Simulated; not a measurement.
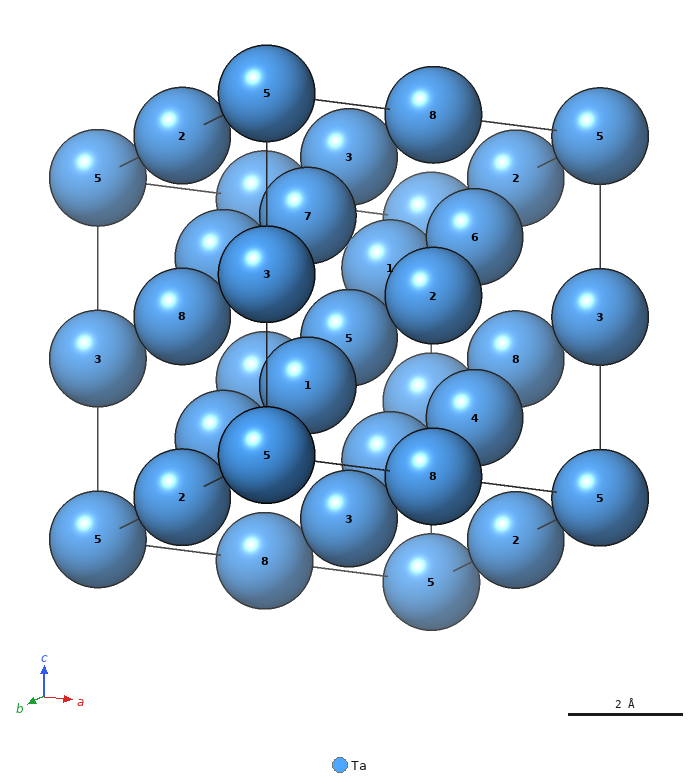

*The input geometry (spheres-only view of the cell 2 times as large as that of the calculation, set on its symmetry axes, seen at an oblique angle; atoms are numbered from 1 in the order of the input). An atom can appear more than once, as a periodic image.*

**Ta: single-point calculation**

System: Ta (I4mm, 8 atoms in the cell).
Method: DFT PBEsol, scalar-relativistic, plane waves, PAW, no spin polarisation.

The structure derives from an entry of the Crystallography Open Database. It belongs to a series of runs on one base structure; here: atom 1 (Ta) moved by (-0.200, +0.000) A along y and z. Figures and captions count atoms from 1; the log counts them from 0 in places.

### Input
```yaml
crystal:
  lattice:
    - [3.2805195245, 3.2805195245, -3.2805195245]
    - [3.2805195245, -3.2805195245, 3.2805195245]
    - [-3.2805195245, -3.2805195245, -3.2805195245]
  atoms:
    - { symbol: Ta, position: [0.0, 0.0304829766, 0.5304829766] }
    - { symbol: Ta, position: [0.5, 0.0, 0.5] }
    - { symbol: Ta, position: [0.0, 0.5, 0.5] }
    - { symbol: Ta, position: [0.5, 0.5, 0.5] }
    - { symbol: Ta, position: [0.0, 0.0, 0.0] }
    - { symbol: Ta, position: [0.5, 0.0, 0.0] }
    - { symbol: Ta, position: [0.0, 0.5, 0.0] }
    - { symbol: Ta, position: [0.5, 0.5, 0.0] }
basis:
  ecutwfc: 420
kpoints:
  mp_grid: { grid: [14, 14, 14] }
hamiltonian:
  xc: pbesol
scf:
  occupations: { method: gaussian, width: 0.15 }
output:
  forces: true
  stress: true
  eigenvalues: true
  write_density: true
  write_potential: true
  elf: true
  volumetric_format: npy
```

Launched with:
```bash
dft run input.yaml --threads 2 --pin off --max-ram 5120MiB --backend cpu --events-out ev --progress --plain --runs-dir out
```

### The program's output
```
Engine: dft, aarch64-unknown-linux-gnu
Pseudopotentials: kind: paw
Pseudopotential: Ta, paw, valence charge 13, recommended cutoff 420 eV (normal), Ta.paw
Functional definition: PBEsol
  exchange = pbesol_x
  correlation = pbesol_c
Crystal: 8 atoms, lattice volume = 141.217 Å³
Basis set: ecut = 420 eV, 2779 PW (Γ), exchange–correlation on 80×80×80 points (8 copies of the dense FFT grid, shifted against one another)
Bands: 63, of which v1, the nominal top of the filled ones, is band 52 counted from 1 (51 counted from 0)
Symmetry: 8 space group operations
Space group: I4mm (ITA 107), of the structure as read, at distance tolerance 5.2e-5 Å
k-points: 244 of 2744 (time reversal used)
Non-local potential: Ta, projectors of the file, l = 0: 3, l = 1: 2, l = 2: 2, l = 3: 1
PAW form: soft (Blöchl's): semilocal exchange-correlation on the pseudo side does not see the compensation charge
PAW frozen core: Ta, regenerated for the run's functional, and the local potential with it (the file was generated under x = pbe(κ = 0.804, μ = 0.2195149727645171), c = pbe(β = 0.06672455060314922))
PAW one-centre angular grid: Ta, 590 points (default); XC on 64 Gauss nodes
Initial density: superposition of atomic densities (neutral atoms: chi_scale 0, normalization atom), corrected by the library's trained network
Initial wavefunctions: pseudopotential atomic-orbital guess
Functional: x = pbesol(κ = 0.804, μ = 0.12345679012345678), c = pbesol(β = 0.046)
SCF iter   1: F=—  HF=-78451.838289 eV  |F-HF|=—  |Δ(HF+E_count)|=         —  Δρ=2.76e-3  dr2=9.43e-3  ethr=1.77e-3  ⟨swp⟩=5.0  Hψ=59353  notcnv=0  defer=3
preconditioner: auto → Kerker (q_TF=auto, 2.593 Å⁻¹)  [metal: Δε(μ)=0.001 eV  Ē_g=4.289 eV  σ=0.150 eV  W_gap=0.01  n_scr=42 (ndim 8)  ℏωp=19.8 eV  f_vac=0.000  D(μ)=10.17/eV (n_scr^D=134)]
SCF iter   2: F=—  HF=-78451.835901 eV  |F-HF|=—  |Δ(HF+E_count)|=   2.39e-3  Δρ=1.46e-3  dr2=1.98e-3  ethr=9.07e-6  ⟨swp⟩=2.0  Hψ=27772  notcnv=0  defer=3
SCF iter   3: F=—  HF=-78451.835921 eV  |F-HF|=—  |Δ(HF+E_count)|=   1.96e-5  Δρ=4.02e-4  dr2=2.79e-4  ethr=1.90e-6  ⟨swp⟩=2.0  Hψ=18744  notcnv=0  defer=3
SCF iter   4: F=—  HF=-78451.835897 eV  |F-HF|=—  |Δ(HF+E_count)|=   2.37e-5  Δρ=6.77e-5  dr2=5.58e-6  ethr=2.68e-7  ⟨swp⟩=2.0  Hψ=19027  notcnv=0  defer=3
SCF iter   5: F=—  HF=-78451.835909 eV  |F-HF|=—  |Δ(HF+E_count)|=   1.16e-5  Δρ=2.04e-5  dr2=6.95e-7  ethr=5.36e-9  ⟨swp⟩=2.0  Hψ=19853  notcnv=0  defer=3
SCF iter   6: F=-78451.835909 eV  HF=-78451.835909 eV  |F-HF|=1.08e-8  |Δ(HF+E_count)|=   9.08e-8  Δρ=4.65e-6  dr2=2.63e-8  ethr=9.62e-11  ⟨swp⟩=14.8  Hψ=105995  notcnv=0
SCF 1 converged in 6 iterations: F = -78451.835909 eV  dr2 = 2.63e-8
  greatest PAW one-centre occupation: 1.000 electrons in one spin orbital (limit 2), on the Ta atom at site 0 (counted from 0), in its partial waves of l = 0
SCF converged after 6 iterations
Free energy (F): -78451.835909 eV
Harris-Foulkes:  -78451.835909 eV  (|F-HF|=1.08e-8)
Internal energy: -78451.721320 eV  (E = F + TS)
E sigma→0 (E₀):  -78451.778614 eV
Entropy (-TS):   -0.114589 eV (-14.324 meV/atom)
Fermi energy:    18.920594 eV
--- Per-component energies (eV) ---
  E_band       = -796.211674
  E_kinetic    = 2935.024162
  E_local      = -4328.765305  (includes V_loc(G=0)·N_el)
  E_nonlocal   = 142.802359
  E_hartree    = 1505.288981
  E_xc         = -1737.611833
  E_vxc        = -1632.775362  (∫ρ·V_xc dr)
  E_paw        = -66181.686602  (= ΣΔE_a)
  E_vpaw       = -923.076253  (= ΣTr[D̂ρ^β])
  E_aug_tail   = 0.001139  (compensation charges beyond the density's cutoff)
  E_ewald      = -10788.483392
  E_core_change = 1.709172  (= ΣΔE_core)
  E_smearing   = -0.114589  (= −TS)
  E_closure    = 0.000000  (closes the sum)
  Σ components = -78451.835909   (vs F -78451.835909, Δ=0.00e0)
--- Forces (eV/Å), atoms counted from 1 ---
  atom   1  Ta    -0.00000000     2.11131728     0.00000000
  atom   2  Ta    -0.21552423    -0.44951519     0.21552423
  atom   3  Ta     0.21552423    -0.44951519     0.21552423
  atom   4  Ta     0.00000000    -0.23710428     0.00000000
  atom   5  Ta    -0.21552423    -0.44951519    -0.21552423
  atom   6  Ta    -0.00000000    -0.23710428     0.00000000
  atom   7  Ta    -0.00000000     0.16096179     0.00000000
  atom   8  Ta     0.21552423    -0.44951519    -0.21552423
  max |Σ_I F_I| component: 9.73e-6 eV/Å
--- Stress (GPa, compression-positive) ---
        1.073369      -0.000000       0.000000
       -0.000000       0.747532       0.000000
        0.000000       0.000000       1.073369
  P = ⅓ Tr σ = 0.9648 GPa (9.648 kbar)
--- Band table (eV; the first three rows and the last of 244) ---
  k-point 0: bands = ["-48.0944", "-47.9679", "-47.9679", "-47.9679", "-47.9679", "-47.9573", "-47.9441", "-47.8647", "-15.3115", "-15.2961", "-15.2961", "-15.2664", "-15.2664", "-15.2554", "-14.8949", "-14.8949", "-14.8759", "-14.4348", "-14.4150", "-14.4081", "-14.4081", "-14.4059", "-14.3999", "-14.0366", "-14.0136", "-14.0136", "-14.0057", "-14.0001", "-14.0001", "-13.9991", "-13.9955", "-13.9955", "10.9205", "14.4149", "14.4226", "14.4226", "14.4361", "14.4403", "14.4427", "14.9413", "14.9916", "17.2459", "17.2459", "17.2664", "17.2941", "17.3401", "17.3401", "19.5650", "19.6155", "19.6155", "20.5880", "20.6084", "20.6084", "20.6126", "20.6384", "20.6384", "22.6481", "22.7986", "22.8604", "22.8715", "22.8715", "22.8893", "22.9371"]
  k-point 1: bands = ["-48.0928", "-47.9705", "-47.9679", "-47.9679", "-47.9660", "-47.9570", "-47.9442", "-47.8659", "-15.3038", "-15.2877", "-15.2869", "-15.2577", "-15.2575", "-15.2453", "-14.8951", "-14.8894", "-14.8709", "-14.4414", "-14.4184", "-14.4117", "-14.4105", "-14.4032", "-14.4017", "-14.0437", "-14.0223", "-14.0202", "-14.0164", "-14.0071", "-14.0068", "-14.0037", "-14.0004", "-13.9988", "10.9792", "14.4218", "14.4571", "14.4612", "14.4845", "14.4896", "14.4933", "14.9781", "15.0329", "17.2554", "17.2633", "17.2949", "17.3317", "17.3615", "17.3684", "19.5437", "19.5994", "19.6506", "20.4140", "20.4322", "20.4702", "20.4790", "20.5272", "20.5318", "22.5844", "22.7298", "22.7745", "22.8572", "22.8581", "22.9127", "22.9174"]
  k-point 2: bands = ["-48.0883", "-47.9750", "-47.9680", "-47.9679", "-47.9639", "-47.9562", "-47.9439", "-47.8693", "-15.2838", "-15.2633", "-15.2603", "-15.2350", "-15.2323", "-15.2090", "-14.9068", "-14.8732", "-14.8447", "-14.4598", "-14.4292", "-14.4235", "-14.4217", "-14.4130", "-14.3866", "-14.0728", "-14.0651", "-14.0393", "-14.0388", "-14.0256", "-14.0250", "-14.0152", "-14.0078", "-14.0002", "11.1530", "14.4167", "14.5780", "14.5818", "14.6178", "14.6276", "14.6479", "15.0839", "15.1579", "17.2853", "17.3024", "17.3464", "17.4172", "17.4264", "17.5102", "19.4282", "19.5318", "19.7989", "19.9696", "20.0390", "20.1274", "20.1348", "20.2173", "20.2217", "22.2777", "22.5131", "22.7108", "22.7542", "22.8189", "22.8462", "22.9249"]
  k-point 243: bands = ["-48.0044", "-47.9767", "-47.9767", "-47.9760", "-47.9591", "-47.9529", "-47.9494", "-47.9387", "-14.8346", "-14.8140", "-14.8140", "-14.6950", "-14.6846", "-14.6619", "-14.6619", "-14.6530", "-14.6522", "-14.6163", "-14.5872", "-14.5872", "-14.4990", "-14.4990", "-14.4569", "-14.4394", "-14.4394", "-14.4322", "-14.4288", "-14.4288", "-14.4133", "-14.3981", "-14.3070", "-14.3070", "15.1025", "15.1744", "15.1837", "15.1837", "15.1837", "15.2680", "17.4451", "17.4451", "17.5892", "17.6640", "17.6649", "17.6873", "17.6873", "17.8026", "17.9018", "17.9818", "17.9818", "18.1760", "19.9169", "19.9169", "19.9941", "20.1444", "20.1645", "20.1645", "20.1723", "20.1809", "20.1809", "20.1835", "20.5067", "20.5067", "21.7637"]
```

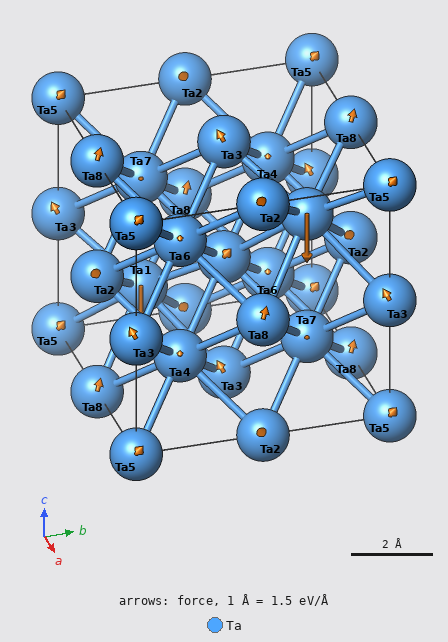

*Forces on the atoms as orange arrows (ball-and-stick view of the cell 2 times as large as that of the calculation, set on its symmetry axes, seen at an oblique angle; atoms are numbered from 1 in the order of the input).*

The largest act on Ta1 (2.11 eV/Å). The geometry is not a stationary point of this energy.

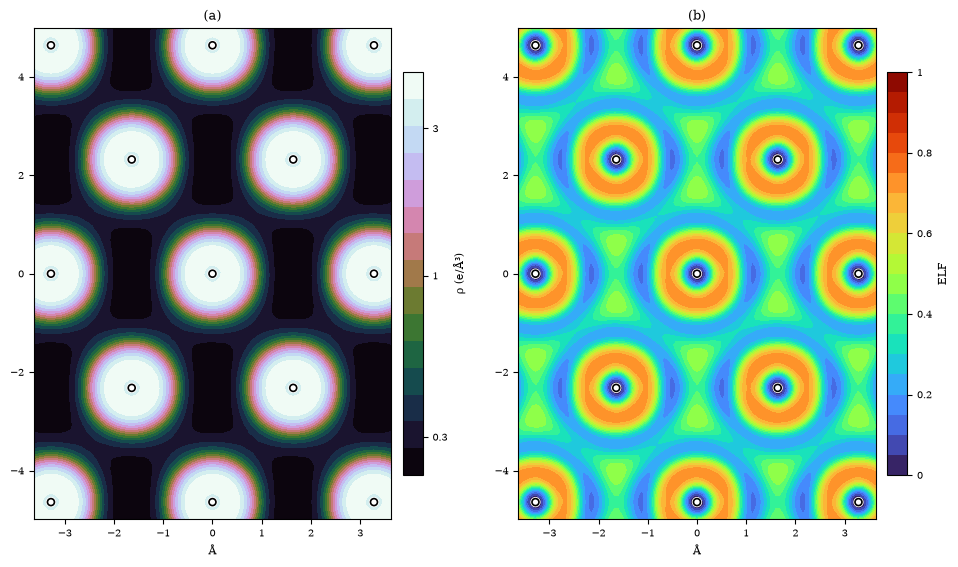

*(a) valence charge density (pseudo); (b) ELF on the (110) plane of the conventional cell. Circles mark the nuclei in the plane (Ta).*

Atoms in the plane: Ta. Ta–Ta (2.84 Å): ρ at the midpoint is about 0.31 e/Å³; the ELF is about 0.30 at the midpoint (no localised pair between them). Away from the nuclei the density in this plane falls to 0.23 e/Å³ at its lowest. The strong features right at Ta lie inside the PAW spheres (semicore, d or f shells) and say nothing about bonding. The fields are those of the smooth PAW valence density.

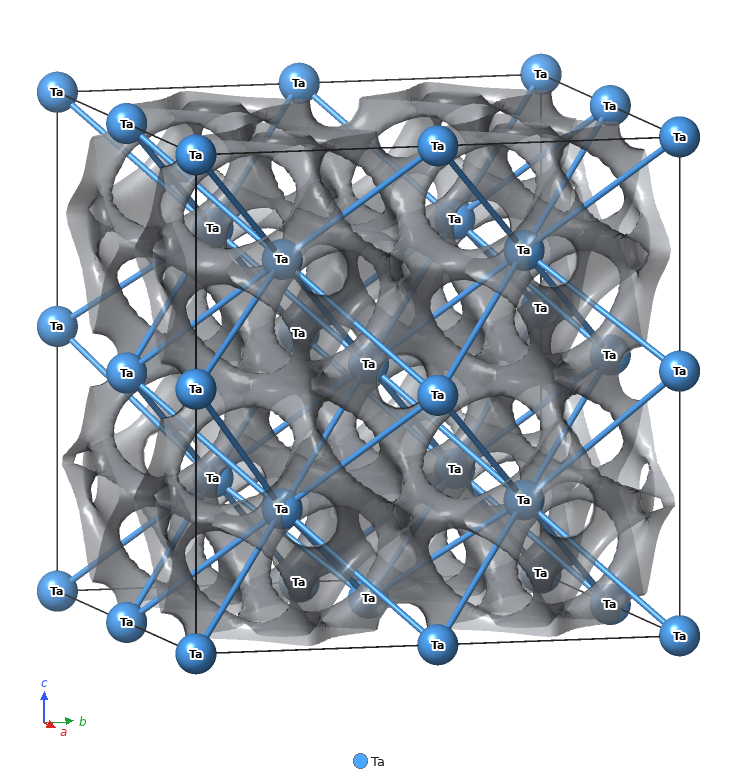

*Isosurface of the electron localisation function at 0.45 (grey), seen slightly off an axis. Core shells and regions of very low density are left out. Sticks mark near contacts. The outline is the cell set on symmetry axes.*

Values along the shortest contacts: Ta–Ta (2.73 Å): the ELF is about 0.30 at the midpoint; no shared electron pair. Ta–Ta (2.84 Å): the ELF is about 0.30 at the midpoint; no shared electron pair.

### Summary

| quantity | value |
| --- | --- |
| outcome | converged |
| space group (tolerance 0.01 Å) | I4mm (107) |
| electrons treated | 104 |
| free energy | −78451.8359 eV |
| Fermi energy | 18.921 eV |
| gap on the k-point mesh | none (metallic) |
| pressure | 0.96 GPa |
| largest force (length of the vector) | 2.111 eV/Å |
| hardware | 2 threads of Arm Neoverse V2, 24 GiB of memory available, shared host |
| wall time | 1.9 min (CPU time 3.8 min) |
| peak memory | 1.5 GiB |

### Notes

Spin–orbit coupling is left out, which matters for Ta.
